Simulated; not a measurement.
**Co_C in C (Fd-3m), charge −1**

How does the lattice of C (Fd-3m) respond to Co_C at charge −1, and which states lie at the filling edge? The model is a cell of 128 host atoms with 1 C taken out and 1 Co put in.

Program: an electronic-structure code. Level of theory: plane-wave PAW DFT, PBEsol; relaxation and single points of a defect supercell at fixed charge in a uniform background. Results are calculated unless marked as measured.

## (1) Starting point

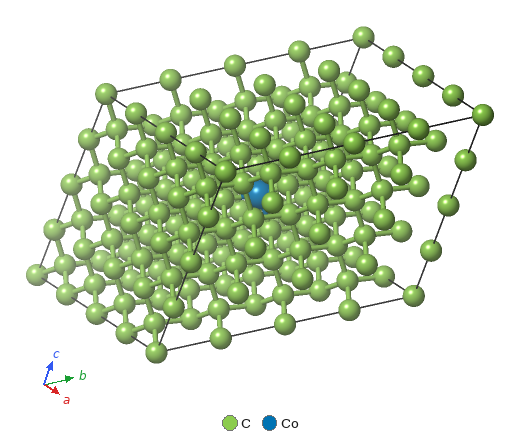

Start, viewed slightly off an axis; carbon green, cobalt blue. Bonds to atoms that aren't drawn are left out. Some periodic images of atoms are drawn too.

The cell holds 128 atoms: 127 C and 1 Co. Cell: a = 10.052 Å, b = 10.052 Å, c = 10.052 Å, α = 60.0°, β = 60.0°, γ = 60.0°. It derives from C (space group Fd-3m). Nearest the centre at fractional (0.500, 0.500, 0.500): Co85 at 0.00 Å, C86 at 1.54 Å, C54 at 1.54 Å, C78 at 1.54 Å, C84 at 1.54 Å, C53 at 2.51 Å, C55 at 2.51 Å, C83 at 2.51 Å. The cell carries charge −1.

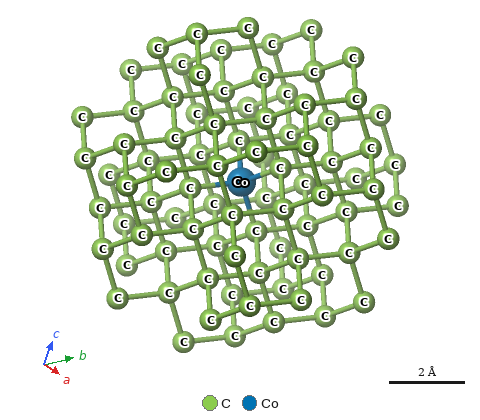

The atoms within 5 Å of the centre.

Known beforehand: the electronic dielectric constant, 5.87, and the static one, 5.87, from a response run on this crystal (DFPT, PBEsol) at that run's own cell.

The cell's shortest repeat is 10.1 Å.

The total moment is held at 2 μB.

## (2) Relaxing the atoms, PBEsol

Each atom starts 0.05 Å or so off its site in a random direction: a symmetric start keeps its symmetry, and would miss off-centre moves and Jahn–Teller distortions. Forces are taken at one point at (¼, ¼, ¼). The cell holds 1 electron more than the neutral one, with a uniform background that keeps it neutral on the whole. The moment is locked at 2 μB to get this spin state; other moments, where tried, are runs of their own.

Contents of qm1_M2.relax/input.yaml:

```yaml
crystal:
  lattice:
    - [0.0, 1.77688093, 1.77688093]
    - [1.77688093, 0.0, 1.77688093]
    - [1.77688093, 1.77688093, 0.0]
  atoms:
    - { symbol: C, position: [0.0, 0.0, 0.0] }
    - { symbol: C, position: [0.25, 0.25, 0.25] }
  supercell: [4, 4, 4]
  defects: [{ substitution: { at: 84, symbol: Co } }]
total_charge: -1
basis:
  ecutwfc: 420
  xc_grid: 2
hamiltonian:
  xc: pbesol
  pseudopotentials: { kind: paw, paw: { folder: soft_1 }, xc_functional: pbe }
kpoints:
  mp_grid: { grid: [1, 1, 1], shift: [0.25, 0.25, 0.25] }
magnetization:
  spin_polarized: true
  initial_magnetization: 2
  spin_locking: { lock_magnetization: hard }
scf:
  occupations: { method: fixed }
  max_iter: 80
output:
  forces: true
  charged_corrections: { epsilon: 5.87, static_epsilon: 5.87 }
relax:
  f_tol: 0.02
  max_steps: 80
  random_displacement: { amplitude: 0.05, seed: 9494 }
checkpoint:
  write: "../qm1_M2.relax.run"
  compress: false
  write_wavefunctions: true
  write_every: 100000
```

Run with:

```console
$ dft run input.yaml --threads 4 --pin off --max-ram 15073MiB --backend cpu --events-out ev --progress --plain --runs-dir out
```

Numbers of over 12 decimals in the logs are rounded to 6 here.

Log:

```text
[... repeated set-up lines and file paths are left out, and long positions are rounded to six places ...]
Engine: dft, aarch64-unknown-linux-gnu
Pseudopotentials: kind: paw
Pseudopotential: C, paw, valence charge 4, recommended cutoff 420 eV (normal), soft_1/C.paw
Pseudopotential: Co, paw, valence charge 17, recommended cutoff 420 eV (normal), soft_1/Co.paw
Functional definition: PBEsol
  exchange = pbesol_x
  correlation = pbesol_c
Crystal: 128 atoms, lattice volume = 718.100 Å³
Basis set: ecut = 420 eV, 14163 PW (Γ), exchange–correlation on 144×144×144 points (8 copies of the dense FFT grid, shifted against one another)
Bands: 392, of which v1, the nominal top of the filled ones, is band 263 counted from 1 (262 counted from 0)
Symmetry: 1 space group operations
k-points: 1
Non-local potential: C, projectors of the file, l = 0: 2, l = 1: 2, l = 2: 1
Non-local potential: Co, projectors of the file, l = 0: 3, l = 1: 2, l = 2: 3, l = 3: 1
PAW form: soft (Blöchl's): semilocal exchange-correlation on the pseudo side does not see the compensation charge
PAW frozen core: C, regenerated for the run's functional, and the local potential with it (the file was generated under x = pbe(κ = 0.804, μ = 0.219515), c = pbe(β = 0.066725))
PAW frozen core: Co, regenerated for the run's functional, and the local potential with it (the file was generated under x = pbe(κ = 0.804, μ = 0.219515), c = pbe(β = 0.066725))
PAW one-centre angular grid: C, 110 points (default); XC on 64 Gauss nodes
PAW one-centre angular grid: Co, 590 points (default); XC on 64 Gauss nodes
Initial density: superposition of atomic densities (chi_scale 0.1, normalization cell, long waves kept (reshape's long-wave potential 0.37 eV rms))
Starting moments: Σ|m| = 2 μB on 128 of 128 sites
Initial wavefunctions: pseudopotential atomic-orbital guess
Functional: x = pbesol(κ = 0.804, μ = 0.123457), c = pbesol(β = 0.046)
SCF iter   1: F=—  HF=-36433.998087 eV  |F-HF|=—  |Δ(HF+E_count)|=         —  Δρ=8.83e-2 (↑8.83e-2 ↓8.43e-2)  dr2=2.37e2  dr2_m=6.67e-2  M=2.000 μB ∫|m|=2.001 μB  β_m=0.30  ethr=3.10e-3  ⟨swp⟩=5.0  Hψ=2616  notcnv=0  defer=246
preconditioner: auto → Resta (q_TF=auto, 2.590 Å⁻¹)  ε∞=4.4  [insulator: Δε(μ)=0.171 eV  Ē_g=17.134 eV  n_scr=180 (ndim 8)  ℏωp=31.5 eV  f_vac=0.000  ε∞_Penn≈4.4]
spin=Collinear: Resta preconditioning applied to the charge; magnetization (m = ρ↑ − ρ↓) channel mixes plain (no charge-response kernel on spin).
SCF iter   2: F=—  HF=-36404.179920 eV  |F-HF|=—  |Δ(HF+E_count)|=    2.98e1  Δρ=6.24e-2 (↑5.50e-2 ↓6.24e-2)  dr2=6.47e1  dr2_m=6.38e-1  M=2.000 μB ∫|m|=2.007 μB  β_m=0.35  ethr=3.10e-3  ⟨swp⟩=4.0  Hψ=1360  notcnv=0  defer=250
SCF iter   3: F=—  HF=-36391.543040 eV  |F-HF|=—  |Δ(HF+E_count)|=    1.26e1  Δρ=4.13e-2 (↑4.13e-2 ↓3.69e-2)  dr2=3.58e1  dr2_m=2.55e-1  M=2.000 μB ∫|m|=2.013 μB  β_m=0.46  ethr=3.10e-3  ⟨swp⟩=3.0  Hψ=1340  notcnv=0  defer=248
SCF iter   4: F=—  HF=-36380.724889 eV  |F-HF|=—  |Δ(HF+E_count)|=    1.08e1  Δρ=9.89e-3 (↑9.22e-3 ↓9.89e-3)  dr2=1.67e0  dr2_m=8.35e-3  M=2.000 μB ∫|m|=2.053 μB  β_m=0.45  ethr=3.10e-3  ⟨swp⟩=3.0  Hψ=1333  notcnv=0  defer=247
SCF iter   5: F=—  HF=-36380.550752 eV  |F-HF|=—  |Δ(HF+E_count)|=   1.74e-1  Δρ=3.52e-3 (↑3.52e-3 ↓3.28e-3)  dr2=1.45e-1  dr2_m=4.33e-3  M=2.000 μB ∫|m|=2.070 μB  β_m=0.72  ethr=3.17e-4  ⟨swp⟩=2.0  Hψ=1093  notcnv=0  defer=253
SCF iter   6: F=—  HF=-36380.648815 eV  |F-HF|=—  |Δ(HF+E_count)|=   9.81e-2  Δρ=4.38e-4 (↑3.72e-4 ↓4.38e-4)  dr2=5.14e-3  dr2_m=2.86e-5  M=2.000 μB ∫|m|=2.068 μB  β_m=0.73  ethr=2.75e-5  ⟨swp⟩=3.0  Hψ=1069  notcnv=0  defer=254
SCF iter   7: F=—  HF=-36380.648315 eV  |F-HF|=—  |Δ(HF+E_count)|=   5.00e-4  Δρ=2.59e-4 (↑2.59e-4 ↓2.18e-4)  dr2=8.41e-4  dr2_m=2.74e-5  M=2.000 μB ∫|m|=2.068 μB  β_m=0.86  ethr=9.77e-7  ⟨swp⟩=3.0  Hψ=1077  notcnv=0  defer=254
SCF iter   8: F=—  HF=-36380.648515 eV  |F-HF|=—  |Δ(HF+E_count)|=   2.01e-4  Δρ=1.84e-4 (↑1.84e-4 ↓1.72e-4)  dr2=6.19e-4  dr2_m=3.12e-6  M=2.000 μB ∫|m|=2.069 μB  β_m=0.90  ethr=1.60e-7  ⟨swp⟩=2.0  Hψ=1191  notcnv=0  defer=254
SCF iter   9: F=-36380.648446 eV  HF=-36380.648448 eV  |F-HF|=2.32e-6  |Δ(HF+E_count)|=   6.73e-5  Δρ=1.30e-5 (↑1.30e-5 ↓1.01e-5)  dr2=3.47e-6  dr2_m=1.81e-7  M=2.000 μB ∫|m|=2.069 μB  ethr=1.90e-9  ⟨swp⟩=3.0  Hψ=2479  notcnv=0
SCF 1 converged in 9 iterations: F = -36380.648446 eV  dr2 = 3.47e-6
  greatest PAW one-centre occupation: 1.005 electrons in one spin orbital (limit 2), on the Co atom at site 84 (counted from 0), in its partial waves of l = 1
relax step   1: F+E_penalty+E_count = -36380.64844565 eV  Δ(F+E_penalty+E_count) = +0.000e0 eV  max|allowed force component| = 9.551e0 eV/Å  Δτ_max = 0.0000 Å  (9 SCF iters, dr2 threshold 1.00e-5 eV, accepted)
[... the SCF cycles and remarks between the steps are left out from here to the last step ...]
relax step   2: F+E_penalty+E_count = -36390.11738482 eV  Δ(F+E_penalty+E_count) = -9.469e0 eV  max|allowed force component| = 4.661e0 eV/Å  Δτ_max = 0.1169 Å  (7 SCF iters, dr2 threshold 1.00e-4 eV, accepted)
relax step   3: F+E_penalty+E_count = -36392.59580582 eV  Δ(F+E_penalty+E_count) = -2.478e0 eV  max|allowed force component| = 2.543e0 eV/Å  Δτ_max = 0.2000 Å  (7 SCF iters, dr2 threshold 1.00e-4 eV, accepted)
relax step   4: F+E_penalty+E_count = -36392.88704553 eV  Δ(F+E_penalty+E_count) = -2.912e-1 eV  max|allowed force component| = 9.280e-1 eV/Å  Δτ_max = 0.2000 Å  (8 SCF iters, dr2 threshold 1.00e-4 eV, accepted)
relax step   5: F+E_penalty+E_count = -36392.74030243 eV  Δ(F+E_penalty+E_count) = +1.467e-1 eV  max|allowed force component| = 1.590e0 eV/Å  Δτ_max = 0.1105 Å  (6 SCF iters, dr2 threshold 1.00e-4 eV, rejected (line search))
relax step   6: F+E_penalty+E_count = -36392.95383482 eV  Δ(F+E_penalty+E_count) = -6.679e-2 eV  max|allowed force component| = 2.231e-1 eV/Å  Δτ_max = 0.0391 Å  (9 SCF iters, accepted)
relax step   7: F+E_penalty+E_count = -36392.95546107 eV  Δ(F+E_penalty+E_count) = -1.626e-3 eV  max|allowed force component| = 4.367e-2 eV/Å  Δτ_max = 0.0070 Å  (6 SCF iters, dr2 threshold 3.11e-6 eV, accepted)
relax step   8: F+E_penalty+E_count = -36392.95591959 eV  Δ(F+E_penalty+E_count) = -4.585e-4 eV  max|allowed force component| = 2.809e-2 eV/Å  Δτ_max = 0.0036 Å  (7 SCF iters, accepted)
SCF iter   1: F=—  HF=-36392.956771 eV  |F-HF|=—  |Δ(HF+E_count)|=         —  Δρ=2.53e-4 (↑2.53e-4 ↓1.62e-4)  dr2=3.46e-4  dr2_m=1.71e-4  M=2.000 μB ∫|m|=2.101 μB  β_m=0.30  ethr=6.63e-7  ⟨swp⟩=5.0  Hψ=1474  notcnv=0  defer=254
SCF iter   2: F=—  HF=-36392.956778 eV  |F-HF|=—  |Δ(HF+E_count)|=   7.11e-6  Δρ=1.71e-4 (↑1.71e-4 ↓1.12e-4)  dr2=1.21e-4  dr2_m=8.38e-5  M=2.000 μB ∫|m|=2.101 μB  β_m=0.56  ethr=6.58e-8  ⟨swp⟩=2.0  Hψ=836  notcnv=0  defer=243
SCF iter   3: F=—  HF=-36392.956782 eV  |F-HF|=—  |Δ(HF+E_count)|=   4.04e-6  Δρ=1.07e-4 (↑8.41e-5 ↓1.07e-4)  dr2=1.91e-4  dr2_m=4.75e-6  M=2.000 μB ∫|m|=2.101 μB  β_m=0.43  ethr=2.31e-8  ⟨swp⟩=3.0  Hψ=1080  notcnv=0  defer=243
SCF iter   4: F=—  HF=-36392.956774 eV  |F-HF|=—  |Δ(HF+E_count)|=   7.77e-6  Δρ=2.86e-5 (↑2.86e-5 ↓2.60e-5)  dr2=1.04e-5  dr2_m=1.46e-6  M=2.000 μB ∫|m|=2.101 μB  β_m=0.45  ethr=2.31e-8  ⟨swp⟩=3.0  Hψ=1075  notcnv=0  defer=243
SCF iter   5: F=—  HF=-36392.956077 eV  |F-HF|=—  |Δ(HF+E_count)|=   6.97e-4  Δρ=7.12e-6 (↑7.12e-6 ↓4.87e-6)  dr2=3.66e-7  dr2_m=1.10e-7  M=2.000 μB ∫|m|=2.101 μB  β_m=0.64  ethr=1.97e-9  ⟨swp⟩=3.0  Hψ=1072  notcnv=0  defer=242
iter 6 did not close the SCF: its close was put off for a magnetic moment that had not settled (scf_convergence_deferred on its scf_iter line)
SCF iter   6: F=-36392.956077 eV  HF=-36392.956077 eV  |F-HF|=1.09e-8  |Δ(HF+E_count)|=   9.80e-8  Δρ=2.16e-6 (↑2.16e-6 ↓1.22e-6)  dr2=3.62e-8  dr2_m=1.15e-8  M=2.000 μB ∫|m|=2.101 μB  β_m=0.73  ethr=1.90e-11  ⟨swp⟩=5.0  Hψ=1916  notcnv=0
SCF iter   7: F=-36392.956077 eV  HF=-36392.956077 eV  |F-HF|=3.03e-9  |Δ(HF+E_count)|=   4.58e-9  Δρ=4.83e-7 (↑4.83e-7 ↓4.48e-7)  dr2=4.31e-9  dr2_m=4.56e-10  M=2.000 μB ∫|m|=2.101 μB  ethr=6.88e-12  ⟨swp⟩=2.0  Hψ=1863  notcnv=0
SCF 9 converged in 7 iterations: F = -36392.956077 eV  dr2 = 4.31e-9
relax step   9: F+E_penalty+E_count = -36392.95607724 eV  Δ(F+E_penalty+E_count) = -1.577e-4 eV  max|allowed force component| = 1.543e-2 eV/Å  Δτ_max = 0.0031 Å  (7 SCF iters, accepted)
NSCF: frozen V_eff on 1 k-points
the band table was solved once a step of the walk had ended and its energy, with any forces and stress, was formed, with the checks that follow a solve (3532 applications of the Hamiltonian). They found nothing against the state; [...]
SCF converged after 7 iterations
Stability checked in part: among states of this total moment the steps that led to this state did not find it unstable. No probe was made; neither looks for a lower state of another moment (fixed_total_moment; see scf.lower_state_search)
Magnetization: 2.0000 μB (264.0000 up, 262.0000 down)
Absolute magnetization: 2.1038 μB (∫|ρ↑−ρ↓|, with the PAW one-centre terms)
Spin contamination: 0.0064 ħ² per cell (⟨S²⟩ above its minimum at these occupations)
Per-site moments (μB) at R_I (Å): [(-1.0575519510397296e-5, 0.634562), (0.000382942, 0.634249), (9.58491995989533e-5, 0.634273), [... 125 left out ...]
Free energy (F): -36392.956077 eV
Harris-Foulkes:  -36392.956077 eV  (|F-HF|=3.03e-9)
Internal energy: -36392.956077 eV  (E = F + TS)
E sigma→0 (E₀):  -36392.956077 eV
Fermi energy:    16.606779 (↑ 16.606779, ↓ 14.546849) eV
--- Per-component energies (eV) ---
  E_band       = 2064.266837
  E_kinetic    = 11799.329707
  E_local      = -11166.087133  (includes V_loc(G=0)·N_el)
  E_nonlocal   = 3371.473113
  E_hartree    = 3619.409264
  E_xc         = -6141.952227
  E_vxc        = -7615.718461  (∫ρ·V_xc dr)
  E_paw        = -13752.752640  (= ΣΔE_a)
  E_vpaw       = -1563.549069  (= ΣTr[D̂ρ^β])
  E_aug_tail   = 0.002595  (compensation charges beyond the density's cutoff)
  E_ewald      = -24125.246937
  E_core_change = 2.868181  (= ΣΔE_core)
  E_smearing   = -0.000000  (= −TS)
  E_closure    = -0.000000  (closes the sum)
  E_deformation_potential = -22.069099  (in the stress; not in F)
  Σ components = -36392.956077   (vs F -36392.956077, Δ=0.00e0)
--- Forces (eV/Å), atoms counted from 1 ---
  atom   1  C     -0.00027451     0.00023859     0.00036171
  atom   2  C     -0.00006197    -0.00046049     0.00020329
  [... 50 atoms left out ...]
  atom  53  C      0.00221314     0.00083733     0.00093357
  atom  54  C     -0.01162995    -0.00516522     0.00062902
  atom  55  C      0.00000091     0.00063259     0.00147233
  [... 5 atoms left out ...]
  atom  61  C      0.00202746    -0.00170841     0.00030401
  [... 16 atoms left out ...]
  atom  78  C      0.00963919     0.00458947     0.00295365
  atom  79  C     -0.00349076     0.00160617     0.00057518
  [... 4 atoms left out ...]
  atom  84  C      0.00264590    -0.00798283    -0.00770063
  atom  85  Co    -0.00075056    -0.00053451     0.00347564
  atom  86  C     -0.00040877     0.01543287    -0.00209937
  atom  87  C     -0.00000626    -0.00045055     0.00058926
  [... 41 atoms left out ...]
  max |Σ_I F_I| component: 3.70e-5 eV/Å
--- Charged-cell corrections in eV (Makov–Payne, q = -1.000 e, ε = 5.870) ---
  F (periodic)     = -36392.956077  (uncorrected; the corrections below are reported, never added to it)
  E_corr1          = +0.395605  (monopole, q²α_M/2εL)
  F Makov-Payne    = -36392.560472  (F + E_corr1; no measured alignment; for a localised charge, not one spread in a band: unchecked)
  no potential alignment in this run, which stands beside a crystal: run the host's input off dft write-host-input, and read the two finished runs by dft place-levels (neither reads a slab, a wire or a sheet, whose cell leaves a vacuum)
--- Band table (eV) ---
  k-point 0 ↑: bands = ["-79.4429", "-43.0072", "-42.9944", "-42.9186", [... 384 left out ...] "24.6263", "24.6349", "24.6511", "24.6917"]
  k-point 0 ↓: bands = ["-78.4592", "-42.3339", "-42.0056", "-41.7015", [... 384 left out ...] "24.6349", "24.6434", "24.6579", "24.7070"]
--- Relaxed structure (9 steps of the walk, 8 accepted, 0 SCFs on fresh bases) ---
  F+E_penalty+E_count = -36392.95607724 eV   max|allowed force component| = 1.543e-2 eV/Å
  atoms:
    - { symbol: C, position: [-0.000176, -0.000192, -0.000169] }
    - { symbol: C, position: [0.062447, 0.062293, 0.062449] }
    [... 50 atoms left out ...]
    - { symbol: C, position: [0.245264, 0.500134, 0.501698] }
    - { symbol: C, position: [0.285664, 0.567291, 0.574297] }
    - { symbol: C, position: [0.244257, 0.500535, 0.753569] }
    [... 5 atoms left out ...]
    - { symbol: C, position: [0.246881, 0.750565, 0.501448] }
    [... 16 atoms left out ...]
    - { symbol: C, position: [0.566830, 0.294930, 0.566662] }
    - { symbol: C, position: [0.499405, 0.248834, 0.750339] }
    [... 4 atoms left out ...]
    - { symbol: C, position: [0.574272, 0.567102, 0.285910] }
    - { symbol: Co, position: [0.497707, 0.507568, 0.497925] }
    - { symbol: C, position: [0.572189, 0.571857, 0.572180] }
    - { symbol: C, position: [0.500852, 0.501689, 0.751957] }
    [... 41 atoms left out ...]
```

Run time: 5.6 min. Hardware: 4 threads of Arm Neoverse V1, shared host; peak memory 3.4 GiB; 22 min of CPU time.

The steps of the relaxation:

```
step  energy less that of the first step (eV)  largest force component (eV/Å)
   1                                   0.0000                          9.5509
   2                                  -9.4689                          4.6615
   3                                 -11.9474                          2.5426
   4                                 -12.2386                          0.9280
   5                                 -12.0919                          1.5898
   6                                 -12.3054                          0.2231
   7                                 -12.3070                          0.0437
   8                                 -12.3075                          0.0281
   9                                 -12.3076                          0.0154
```

Relaxation step 5 was tried and not accepted.

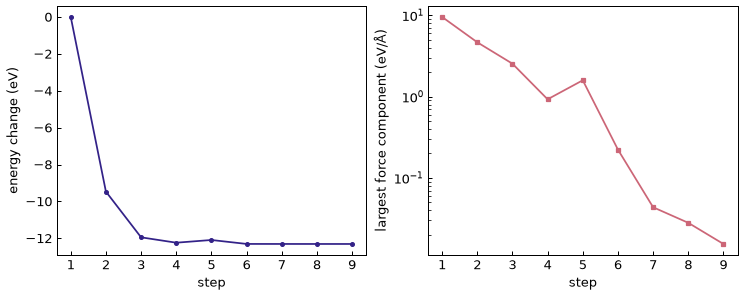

Energy and largest force along the relaxation.

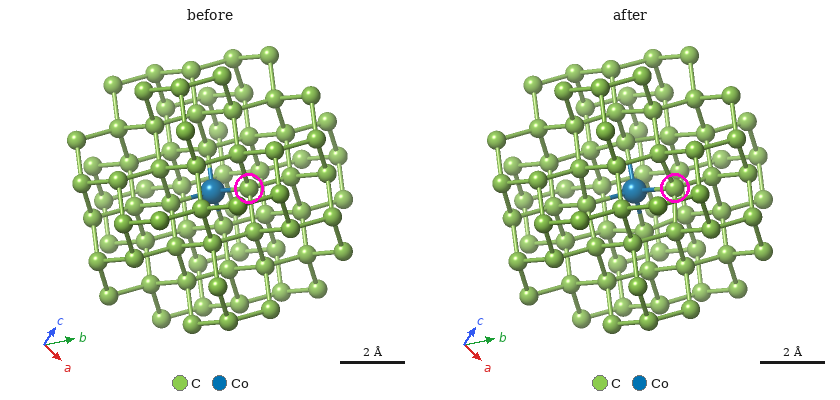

Before and after: the atoms that start within 5 Å of the centre. C86, which moves most, is ringed if it is among them.

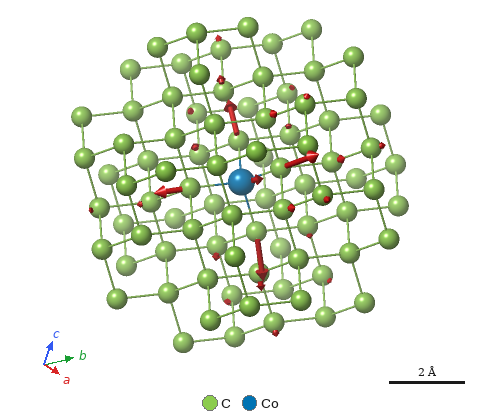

Displacements in the relaxation from the typed sites near the centre, exaggerated, the mean shift taken out; the longest in the cell stands for 0.24 Å.

The atoms that moved most (Å, from the sites as typed, ahead of the random displacement, the mean shift of all atoms taken out):

```
atom      dx      dy      dz  length
 C86   0.136   0.140   0.137   0.239
 C54   0.119  -0.104  -0.155   0.222
 C84  -0.155  -0.103   0.118   0.220
 C78  -0.094   0.063  -0.093   0.146
Co85   0.040  -0.029   0.039   0.063
 C55   0.030  -0.013  -0.036   0.049
C115  -0.036  -0.013   0.030   0.048
 C93   0.027   0.020   0.027   0.043
```

The largest force component ends at 0.0154 eV/Å, within the tolerance of 0.02 eV/Å. The energy fell by 12.31 eV, counted from the randomly displaced start.

Neighbours of Co85 at the end:

```
atom  distance (Å)
 C84         1.743
 C54         1.743
 C78         1.745
 C86         1.749
 C61         2.482
 C91         2.483
 C93         2.495
 C87         2.540
C117         2.541
 C53         2.557
 C83         2.557
 C55         2.559
C115         2.561
 C79         2.569
C109         2.571
 C77         2.598
```

(Part 1 of 2 ends here.)

[Logs are printed without paths, hosts, clocks, repeated set-up lines and the standing remarks that a program may print on its own settings, such as how far it seeks lower states.]

[Hosts, paths, dates, database ids (printed as entryN), source tags and the programs' standing remarks are cut or masked in the printed files.]

[A defect's name tells the site on which it was built; relaxed atoms can leave that site.]

[For some hosts the program warned that the k-mesh of the response run may be too coarse for force constants and the static dielectric constant; such warnings are not shown here.]
